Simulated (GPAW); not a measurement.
# RbO (Immm): G0W0 with GPAW, start to end

How does a plane-wave GW calculation on RbO (Immm) run from the first input to the gap?

Calculated with GPAW 26.7.0; LDA and many-body steps on it, plane waves.

The database entry behind the starting cell has ideal inner coordinates that were not refined, so it need not match the best structure at ambient conditions.

### 1. The structure

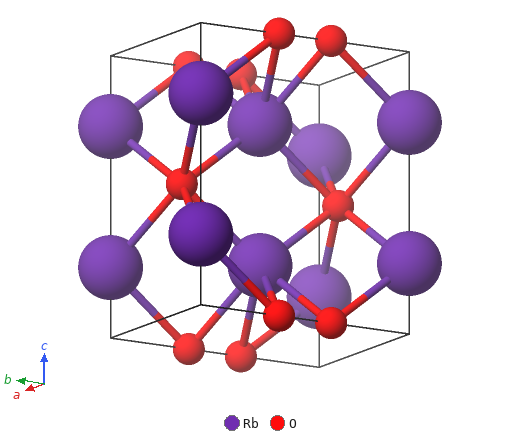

The starting structure, seen from a free direction (rubidium purple, oxygen red). This picture shows the conventional cell, with its axes. Some periodic images of atoms are drawn too.

The cell and positions come from the Crystallography Open Database and are kept as given unless a step says otherwise.

### 2. Ground state

This step: GPAW 26.7.0; DFT, LDA, plane waves, PAW.

The ground-state density comes first.

File run.py:

```python
import json
import numpy as np
from gpaw.mpi import world
from ase import Atoms
from gpaw import GPAW, PW, FermiDirac

atoms = Atoms(['Rb', 'Rb', 'O', 'O'],
    cell=[[-2.1005000000, 2.9915000000, 3.5375000000],
      [2.1005000000, -2.9915000000, 3.5375000000],
      [2.1005000000, 2.9915000000, -3.5375000000]],
    scaled_positions=[[0.7500000000, 0.7500000000, 0.0000000000],
      [0.2500000000, 0.2500000000, 0.0000000000],
      [0.6250000000, 0.0000000000, 0.6250000000],
      [0.3750000000, 0.0000000000, 0.3750000000]],
    pbc=(True, True, True))
calc = GPAW(mode=PW(600),
    xc='LDA',
    kpts={'size': (8, 8, 8), 'gamma': True},
    occupations=FermiDirac(0.001),
    nbands=-8,
    convergence={'density': 1e-6, 'bands': -3},
    maxiter=100,
    txt='gs.txt')
atoms.calc = calc
res = {'energy': atoms.get_potential_energy()}
kpts = calc.get_ibz_k_points()
res['kpts'] = kpts
res['eigenvalues'] = [calc.get_eigenvalues(kpt=k) for k in range(len(kpts))]
res['n_electrons'] = calc.get_number_of_electrons()
calc.write('gs.gpw')

if world.rank == 0:
    with open('result.json', 'w') as f:
        json.dump(res, f, default=lambda x: x.tolist())
```

On the command line:

```console
mpirun -n 4 gpaw python run.py
```

Numbers of over 12 decimals in the logs are rounded to 6 here.

Log:

```text
__  _  _
 | _ |_)|_||  |
 |__||  | ||/\| - 26.7.0

Input parameters:
  mode=PW(ecut=600.0),
  convergence={'density': 1e-06, 'bands': -3},
  kpts=MonkhorstPack(size=(8, 8, 8), gamma=True),
  maxiter=100,
  nbands=-8,
  occupations=Occupations(name='fermi-dirac', width=0.001, fixmagmom=False),
  xc=XC(name='LDA')
  [... matrices ...]
Diagonalizing LCAO Hamiltonian
Converting LCAO to pw mode

       Rb

       Rb O
         O

Atoms  # Å, Bohr magnetons
|   | symbol |         x |         y |         z |    initial magnetic moments |
| 0 |     Rb |  0.000000 | -0.000000 |  5.306250 | ( 0.0000,  0.0000,  0.0000) |
| 1 |     Rb |  0.000000 |  0.000000 |  1.768750 | ( 0.0000,  0.0000,  0.0000) |
| 2 |      O | -0.000000 |  3.739375 | -0.000000 | ( 0.0000,  0.0000,  0.0000) |
| 3 |      O |  0.000000 |  2.243625 |  0.000000 | ( 0.0000,  0.0000,  0.0000) |

Unit cell  # Å
| periodic |         x |         y |         z |  lengths |     angles |
|      yes | -2.100500 |  2.991500 |  3.537500 | 5.086755 | 131.221300 |
|      yes |  2.100500 | -2.991500 |  3.537500 | 5.086755 | 107.955990 |
|      yes |  2.100500 |  2.991500 | -3.537500 | 5.086755 |  91.876456 |

Number of symmetries: 8
Symmetry operations  # r_c * U_cc + t_c -> r_c
|   | kind |            matrix            |
| 0 |  σ   |  1, 1, 1,  0, 0,-1,  0,-1, 0 |
| 1 |  E   |  1, 0, 0,  0, 1, 0,  0, 0, 1 |
| 2 |  C2  |  0, 1, 0,  1, 0, 0, -1,-1,-1 |
| 3 |  C2  |  0, 0, 1, -1,-1,-1,  1, 0, 0 |
| 4 |  σ   |  0, 0,-1,  1, 1, 1, -1, 0, 0 |
| 5 |  σ   |  0,-1, 0, -1, 0, 0,  1, 1, 1 |
| 6 |  i   | -1, 0, 0,  0,-1, 0,  0, 0,-1 |
| 7 |  C2  | -1,-1,-1,  0, 0, 1,  0, 1, 0 |

BZ-sampling:
  Number of BZ points: 512
  Number of IBZ points: 95

  Monkhorst-Pack size: [8, 8, 8]
  Monkhorst-Pack shift: [0.0625, 0.0625, 0.0625]

K-points  # in reciprocal-cell coordinates
|     |                                coordinates |     weight |
|   0 | (  0.00000000,   0.00000000,   0.00000000) | 0.00195312 |
|   1 | (  0.12500000,  -0.12500000,  -0.12500000) | 0.00390625 |
|   2 | (  0.12500000,  -0.12500000,   0.00000000) | 0.00781250 |
|   3 | (  0.12500000,  -0.12500000,   0.12500000) | 0.00390625 |
|   4 | (  0.12500000,   0.00000000,  -0.12500000) | 0.00781250 |
|   5 | (  0.12500000,   0.00000000,   0.00000000) | 0.00781250 |
|   6 | (  0.12500000,   0.12500000,  -0.12500000) | 0.00390625 |
|   7 | (  0.25000000,  -0.25000000,  -0.25000000) | 0.00390625 |
|   8 | (  0.25000000,  -0.25000000,  -0.12500000) | 0.00781250 |
|   9 | (  0.25000000,  -0.25000000,   0.00000000) | 0.00781250 |
| ... |                                            |            |
|  94 | (  0.50000000,   0.50000000,   0.50000000) | 0.00195312 |

Plane wave coefficients: 2996
Cutoff: 600.0 eV

Spin-components: 1 (collinear spins)
Bands:           23
Projectors:      20
Spin-degeneracy: 2
Datatype:        complex128

  Storage: CPU
  Wave functions: 103_376_720 bytes (25_844_180 per core)
  Projectors: 103_376_720 bytes (25_844_180 per core)
  [... matrices ...]
Parallelization:
  kpt:    4
  domain: 1
  band:   1

Density:
  Valence electrons: 30.0
  Components: 1
  Grid points: [30 30 30]
  Charge: 0.0  # |e|

Potential:
  Grid points: [30 30 30]

species:
  Rb:
    name:    Rubidium
    Z:       37.0
    valence: 9
    core:    28
    charge:  0.0  # [|e|]
    compensation charges:
      type: gauss
      rc: 0.38  # [Å]
      lmax: 2
    cutoffs:
      filter: 2.43  # [Å]
      core: 1.99  # [Å]
    projectors
    | kind |    occ | energy [eV] | rcut [Å] |
    |   4s |  2.000 |     -31.956 |    1.376 |
    |   5s |  1.000 |      -2.362 |    1.376 |
    |   4p |  6.000 |     -16.035 |    1.270 |
    |    p |        |      11.177 |    1.270 |
    |    d |        |       0.000 |    1.217 |

    Using partial waves for Rb as LCAO basis

  O:
    name:    Oxygen
    Z:       8.0
    valence: 6
    core:    2
    charge:  0.0  # [|e|]
    compensation charges:
      type: gauss
      rc: 0.21  # [Å]
      lmax: 2
    cutoffs:
      filter: 1.17  # [Å]
      core: 0.83  # [Å]
    projectors
    | kind |    occ | energy [eV] | rcut [Å] |
    |   2s |  2.000 |     -23.752 |    0.688 |
    |   2p |  4.000 |      -9.195 |    0.598 |
    |    s |        |       3.459 |    0.688 |
    |    p |        |      18.016 |    0.598 |
    |    d |        |       0.000 |    0.619 |

    Using partial waves for O as LCAO basis

Reference energy: -166069.329557  # eV

eigensolver:
  PPCG
  Converge bands: -3
  niter=2

density mixing:
  MSR1-Mixer
  Pratt-step length: 0.05
  Maximum mixing coefficient: 0.75
  Old densities: 10
  SVD Regularization: 0.005
  Good broyden scale: 1.0
  Trust region scale: 1.0
  Backstep threshold: 4.0
  History deletion threshold: 6.0
  Fourier metric: weight=20.0, sigma=0.015

occupation numbers:
  Fermi-Dirac:
    width: 0.0010  # eV

poisson solver:
  ecut: 4800.0  # eV

xc functional:
  name: None

Initialization done in: 1.216 s

convergence criteria:
- Maximum integral of absolute [dens]ity change: 1e-06 electrons / valence electron
- Maximum [total energy] change in last 3 cyles: 0.0005 eV / valence electron
- Maximum integral of absolute [eigenst]ate change: 4e-08 eV^2 / valence electron
maximum number of iterations: 100

SCF iterations
|iter     |     time |      energy | eigst |  dens |
|iter:   1|  |  -20.491038 | +1.48 |       |
|iter:   2|  |  -19.986344 | +0.07 | -1.03 |
|iter:   3|  |  -18.199238 | -0.67 | -1.07 |
|iter:   4|  |  -18.141097 | -1.92 | -1.58 |
|iter:   5|  |  -18.125045 | -2.38 | -1.92 |
|iter:   6|  |  -18.124609 | -2.63 | -2.56 |
|iter:   7|  |  -18.124579c| -3.35 | -3.11 |
|iter:   8|  |  -18.124567c| -3.64 | -3.62 |
|iter:   9|  |  -18.124567c| -4.00 | -4.56 |
|iter:  10|  |  -18.124567c| -4.74 | -5.20 |
|iter:  11|  |  -18.124567c| -5.39 | -5.76 |
|iter:  12|  |  -18.124567c| -6.22 | -6.37c|
|iter:  13|  |  -18.124567c| -6.80 | -6.94c|
|iter:  14|  |  -18.124567c| -7.64c| -7.46c|

Converged in 14 steps
SCF loop duration: 30.140 s (2.153 s/step)
Energy contributions relative to reference atoms: (reference = -166069.329557)
  [... matrices ...]
Energy contributions:
  Kinetic:          14.158812
  Coulomb:         -11.055078
  Zero:              0.242178
  External:          0.000000
  Xc:              -21.470480
  Entropy:          -0.000000
  Spinorbit:         0.000000
  ----------------------------
  Free energy:     -18.124567
  Extrapolated:    -18.124567

dipole moment: (-11.807998, 16.816773, -19.886119)  # |e|*Ang

Fermi level: 3.783
Eigenvalues  # (at kpt = [0.000, 0.000, 0.000])
| band index |      eig [eV] | occ [0-2] |
|          0 |       -23.067 |     2.000 |
|        ... |               |           |
|          7 |        -6.858 |     2.000 |
|          8 |        -6.739 |     2.000 |
|          9 |        -6.588 |     2.000 |
|         10 |        -1.720 |     2.000 |
|         11 |        -0.199 |     2.000 |
|         12 |        -0.181 |     2.000 |
|         13 |         3.183 |     2.000 |
|         14 |         3.718 |     2.000 |
|         15 |         5.333 |     0.000 |
|         16 |         6.691 |     0.000 |
|         17 |         7.892 |     0.000 |
|         18 |         9.057 |     0.000 |
|         19 |         9.928 |     0.000 |
|         20 |        10.164 |     0.000 |
|         21 |        10.932 |     0.000 |
|         22 |        12.022 |     0.000 |

Gap: 1.522 eV
Transition (v -> c):
  (s=0, k=0, n=14, [0.00, 0.00, 0.00]) -> (s=0, k=3, n=15, [0.12, -0.12, 0.12])
Direct/indirect transitions are different
Direct gap: 1.615 eV
Transition at: (s=0, k=0, n=14, [0.00, 0.00, 0.00])
# Writing to gs.gpw (mode='')
  [... matrices ...]
```

Wall time 33 s (4 MPI ranks of Arm Neoverse V2, shared host); peak memory 0.87 GiB; 2.2 min of CPU time.

Numbers from this step:

| Property | Result |
| --- | --- |
| total energy | -18.12 eV |
| gap | 1.522 eV |
| k of the valence top | 0, 0, 0 |
| k of the conduction bottom | 0.125, -0.125, 0.125 |
| least direct gap | 1.615 eV |

The gap is indirect, with the least direct gap 0.09 eV higher.

### 3. Empty states on the mesh, 4×4×4 mesh, 61 bands

The sums over transitions need many empty states on a uniform mesh; this step solves for them.

File run.py:

```python
import json
import numpy as np
from gpaw.mpi import world
from gpaw import GPAW

calc = GPAW('gs.gpw').fixed_density(kpts={'size': (4, 4, 4), 'gamma': True},
    nbands=71,
    convergence={'bands': 61},
    txt='nscf.txt')
calc.write('full.gpw', mode='all')
res = {}
kpts = calc.get_ibz_k_points()
res['kpts'] = kpts
res['eigenvalues'] = [calc.get_eigenvalues(kpt=k) for k in range(len(kpts))]
res['n_electrons'] = calc.get_number_of_electrons()

if world.rank == 0:
    with open('result.json', 'w') as f:
        json.dump(res, f, default=lambda x: x.tolist())
```

On the command line:

```console
mpirun -n 4 gpaw python run.py
```

Log:

```text
Diagonalizing LCAO Hamiltonian
Converting LCAO to pw mode
convergence criteria:
- Maximum integral of absolute [eigenst]ate change: 4e-08 eV^2 / valence electron
maximum number of iterations: 100

SCF iterations
|iter     |     time |      energy | eigst |  dens |
|iter:   1|  |             | +3.76 |       |
|iter:   2|  |             | +2.38 |       |
|iter:   3|  |             | +1.06 |       |
[...]
|iter:  10|  |             | -6.32 |       |
|iter:  11|  |             | -7.20 |       |
|iter:  12|  |             | -7.79c|       |
SCF steps: 12
  __  _  _
 | _ |_)|_||  |
 |__||  | ||/\| - 26.7.0

Input parameters:
  mode=PW(ecut=600.0),
  convergence={'bands': 61},
  gpts=array([30, 30, 30]),
  kpts=MonkhorstPack(size=(4, 4, 4), gamma=True),
  maxiter=100,
  nbands=71,
  occupations=Occupations(name='fermi-dirac', width=0.001, fixmagmom=False),
  parallel={},
  xc=XC(name='LDA')
# Writing to full.gpw (mode='all')
  [... matrices ...]

timing:  # [seconds]
  Total: 0.034  # ━━━━━━━━━━━━━━━━━━━━━━━━━━━━━━━━━━━━━━━━━━━━━━━━━━━━━━━━━━━
```

Run time: 21 s. Hardware: 4 MPI ranks; peak memory 0.88 GiB; 85 s of CPU time.

This step gave:

| Property | Result |
| --- | --- |
| gap | 1.615 eV |
| k of the valence top | 0, 0, 0 |
| k of the conduction bottom | 0, 0, 0 |
| least direct gap | 1.615 eV |
| k points computed | 18 |
| lowest point of the top converged band, above the valence top | 31.19 eV |

On this mesh the gap is 1.615 eV. The earlier step found 1.522 eV, so this mesh misses an edge.

### 4. Screening and self-energy, 4×4×4 mesh, 51 bands, screening to 40 eV

Now the one-shot GW correction: screening in the RPA, then the self-energy of the levels asked for.

This step: G0W0 on LDA, plane waves, PAW.

File run.py:

```python
import json
import numpy as np
from gpaw.mpi import world
from gpaw.response.g0w0 import G0W0

gw = G0W0('full.gpw',
    filename='gw',
    kpts=[0],
    bands=(13, 17),
    ecut=40,
    nbands=51,
    integrate_gamma='WS',
    ppa=True)
gw.calculate()
res = {mode: {k: v for k, v in r.items() if k != 'sigma_eskwn'}
       for mode, r in gw.all_results.items()}

if world.rank == 0:
    with open('result.json', 'w') as f:
        json.dump(res, f, default=lambda x: x.tolist())
```

On the command line:

```console
mpirun -n 4 gpaw python run.py
```

Log:

```text
Using integrator: PointIntegrator
FrequencyGridDescriptor(from 0.000+0.000j to 0.000+27.211j eV, 2 points)
Nonperiodic BCs:  [False False False]
Using integrator: PointIntegrator
FrequencyGridDescriptor(from 0.000+0.000j to 0.000+27.211j eV, 2 points)
Nonperiodic BCs:  [False False False]
  ___  _ _ _
 |   || | | |
 | | || | | |
 |__ ||_____|
 |___|

BZ k-points: Symmetries present (total): 8

  [... matrices ...]
64 k-points: 4 x 4 x 4 Monkhorst-Pack grid + [1/8,1/8,1/8]
18 k-points in the irreducible part of the Brillouin zone
       k-points in crystal coordinates                weights
   0:     0.00000000    0.00000000    0.00000000          1/64
   1:     0.25000000   -0.25000000   -0.25000000          2/64
   2:     0.25000000   -0.25000000    0.00000000          4/64
   3:     0.25000000   -0.25000000    0.25000000          2/64
   4:     0.25000000    0.00000000   -0.25000000          4/64
   5:     0.25000000    0.00000000    0.00000000          4/64
   6:     0.25000000    0.25000000   -0.25000000          2/64
   7:     0.25000000    0.25000000    0.25000000          2/64
   8:     0.50000000    0.00000000    0.00000000          2/64
   9:     0.50000000    0.00000000    0.25000000          8/64
          ...
  17:     0.50000000    0.50000000    0.50000000          1/64

Distributing spins, k-points and bands (1 x 1 x 4) over 4 processes
Number of blocks: 1

Quasi particle states:
k-points (IBZ indices): [0]
Band range: (13, 17)
  [... matrices ...]
Computational parameters:
Plane wave cut-off: 40 eV
Number of bands: 51
Coulomb cutoff: None
Broadening: 0.1 eV

fxc modes: GW
Kernel: RPA
Using Godby-Needs plasmon-pole approximation:
  Fitting energy: i*E0, E0 = 1.000 Hartree
Summing all q:

Calculating screened Coulomb potential
No Coulomb truncation
FrequencyGridDescriptor(from 0.000+0.000j to 0.000+27.211j eV, 2 points)
Removing empty qpoint cache files...

Calculating chi0 body with:
    Ground state adapter containing:
    Number of spins: 1
    Number of kpoints: 64
    Number of irreducible kpoints: 18
    Number of completely occupied states: 15
    Number of partially occupied states: 15
    Occupied states memory: 6.179810 M / cpu

    Linear response parametrization:
    q_c: [0.0, 0.0, 0.0]
    Number of frequency points: 2
    Planewave cutoff: 40.0
    Number of bands: 51
    Number of planewaves: 47
    Broadening (eta): 1e-06
    comm.size: 4
    kncomm.size: 4
    blockcomm.size: 1

    Memory estimate of potentially large arrays:
        chi0_wGG: 0.067413 M / cpu
Integrating chi0 body.

Symmetries of q_c:
    Direct symmetries (Uq -> q): 8
    Indirect symmetries (TUq -> q): 0
In total 8 allowed symmetries.

  [... matrices ...]
18 groups of equivalent kpoints. 71.875% reduction.

Integral kind: response function
Integrating chi0 head and wings.

Symmetries of q_c:
    Direct symmetries (Uq -> q): 8
    Indirect symmetries (TUq -> q): 0
In total 8 allowed symmetries.

  [... matrices ...]
18 groups of equivalent kpoints. 71.875% reduction.

Integral kind: response function wings

Calculating chi0 body with:
    Ground state adapter containing:
    Number of spins: 1
    Number of kpoints: 64
    Number of irreducible kpoints: 18
    Number of completely occupied states: 15
    Number of partially occupied states: 15
    Occupied states memory: 6.179810 M / cpu

    Linear response parametrization:
[... the further q-points ...]

Results:
f:      Occupation numbers
eps:     KS-eigenvalues [eV]
vxc:     KS vxc [eV]
exx:     Exact exchange [eV]
sigma:   Self-energies [eV]
dsigma:  Self-energy derivatives
Z:       Renormalization factors
qp:      QP-energies [eV]

k-point 0 (0): (0.000, 0.000, 0.000)                GW
band       f     eps     vxc     exx   sigma  dsigma       Z      qp
                                                                   GW
  13   1.000   3.183 -19.063 -24.327   4.254  -0.260   0.794   2.381
  14   1.000   3.718 -20.820 -26.324   4.558  -0.260   0.793   2.968
  15   0.000   5.333  -9.215  -4.859  -2.857  -0.149   0.870   6.637
  16   0.000   6.691 -14.801  -9.000  -3.166  -0.198   0.835   8.891
```

Run time: 41 s. Hardware: 4 MPI ranks; peak memory 1.1 GiB.

This step gave:

```
G0W0 gap on the points computed              : 3.669 eV
least direct G0W0 gap on the computed points : 3.669 eV
Z at the valence top                         : 0.7935
Z at the conduction bottom                   : 0.8703
starting gap on the mesh                     : 1.615 eV
k of the valence top                         : 0, 0, 0
k of the conduction bottom                   : 0, 0, 0
```

The gap on the mesh goes from 1.61 eV to 3.67 eV, a correction of +2.05 eV. The start differs from the 1.52 eV found before because the two sample other k points.

Limits: finite bands, cutoff and mesh; no spin-orbit coupling. v1 is the top filled band, c1 the lowest empty one. The levels before and after the correction (eV, zero at the valence-band top of each column):

|  | conduction bottom | valence top |
| --- | --- | --- |
| Kohn-Sham | 1.61 | 0.00 |
| G0W0 | 3.67 | 0.00 |

|  | level | energy (eV) |
| --- | --- | --- |
| Kohn-Sham | Γ v2 | -0.536 |
| Kohn-Sham | Γ v1 | 0.000 |
| Kohn-Sham | Γ c1 | 1.615 |
| Kohn-Sham | Γ c2 | 2.972 |
| G0W0 | Γ v2 | -0.587 |
| G0W0 | Γ v1 | 0.000 |
| G0W0 | Γ c1 | 3.669 |
| G0W0 | Γ c2 | 5.923 |

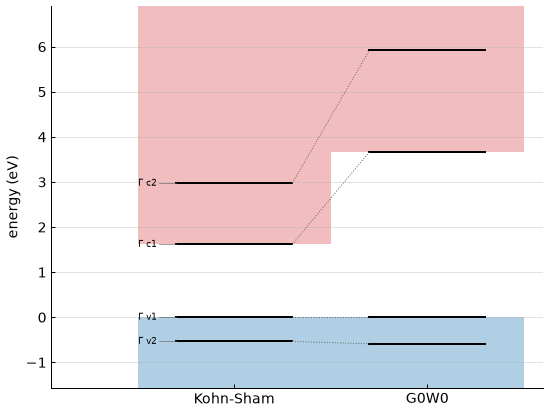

Levels before and after the correction. Shaded: valence and conduction bands.

### 5. Where the time went

Times are wall times on 4 MPI ranks of Arm Neoverse V2, shared host, good to a factor of about two.

| step | time | share | memory (GiB) |
| --- | --- | --- | --- |
| ground state | 33 s | 34 % | 0.87 |
| empty states on the mesh | 21 s | 22 % | 0.88 |
| screening and self-energy | 41 s | 43 % | 1.1 |

### 6. Outcome

* LDA gap: 1.52 eV, indirect
* G0W0 gap on the mesh: 3.67 eV
* G0W0 gap over the zone (rigid shift): 3.58 eV
* GW settings: 4×4×4 mesh, 51 bands, screening to 40 eV, Godby-Needs plasmon pole
* known limits: not at the basis limit; no spin-orbit coupling

**Reading.** G0W0 moves the gap on the mesh from 1.61 eV to 3.67 eV (+2.05 eV), with Z of 0.79 and 0.87 at the edges. The mesh misses the band edges by 0.09 eV in all; a rigid shift gives 3.58 eV for the zone. Only 1 of the mesh's irreducible points was corrected, so a valley elsewhere could overtake. Bands and cutoff are finite, so the gap is not at the basis limit. The miss can reach some tenths of an eV and take either sign; the mesh is an error of its own. These stock PAW sets were not made for GW. In the G0W0 run levels were corrected at 1 k point alone, so a gap called «on the mesh» is the least over those, and an edge elsewhere would be missed. A denser mesh or path gives a starting gap of 1.52 eV: the GW mesh misses a band edge, so its gaps are not the fundamental one. The many-body steps are scalar-relativistic: spin-orbit coupling is not in them.

[Paths, hosts, dates, memory and timing lines, banners, echoed tables and standing remarks are left out of the program output.]

[Logs are printed without paths, hosts, clocks, repeated set-up lines and the standing remarks that a program may print on its own settings, such as how far it seeks lower states.]

[Runs of the session that timed out or met a known fault of the program may be left out.]

[Hosts, paths, dates, database ids (printed as entryN), source tags and the programs' standing remarks are cut or masked in the printed files.]
